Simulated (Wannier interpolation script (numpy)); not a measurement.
# The intrinsic spin Hall effect of SbAs

SbAs (space group R3m, No. 160), with a = 4.065 Å and c = 11.150 Å. Bands with spin–orbit coupling from PBE in the unnamed code were turned into Wannier functions on 4 × 4 × 4 k-points and interpolated to 92 × 92 × 92 for the sum, with Fermi occupations at 100 K. In σ^z_xy the upper letter is the direction of the spin, the lower ones those of current and field. The unit, (ħ/e) S/cm, gives half the numbers of ħ/2e. Here x lies along a and z along c.

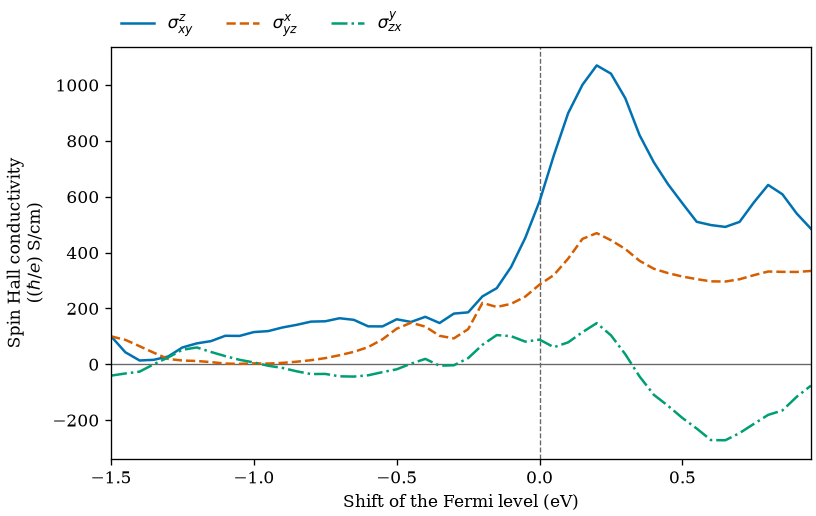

At the Fermi level the component σ^z_xy is 584 (ħ/e) S/cm. A shift by up to 0.1 eV either way takes it anywhere between 348 and 899 (ħ/e) S/cm. σ^z_xy keeps its sign over the range shown. σ^z_xy lies farthest from zero at +0.20 eV, with 1070 (ħ/e) S/cm. Quantum ESPRESSO, with its own potentials, gives 656 (ħ/e) S/cm for the same cell (σ^z_xy), so the digits say more than the method can. Small kinks in the curve can come from the finite mesh. The other components shown are σ^x_yz = 286 and σ^y_zx = 88 (ħ/e) S/cm at the Fermi level, so the response depends on how spin and current lie to the crystal axes. Shifting the Fermi level leaves the bands as they are, which real doping does only roughly. The sum holds the intrinsic contribution only, without scattering.

Values given without a source come from calculations.

The run (Wannier interpolation script, sums over meshes up to 92×92×92, PBE, spin-orbit, SbAs, 2 atoms, k-mesh 4×4×4, cutoff 699.3 eV) took 31 s on 2 threads of Arm Neoverse V2, shared host. The earlier runs whose files it reads are not counted.
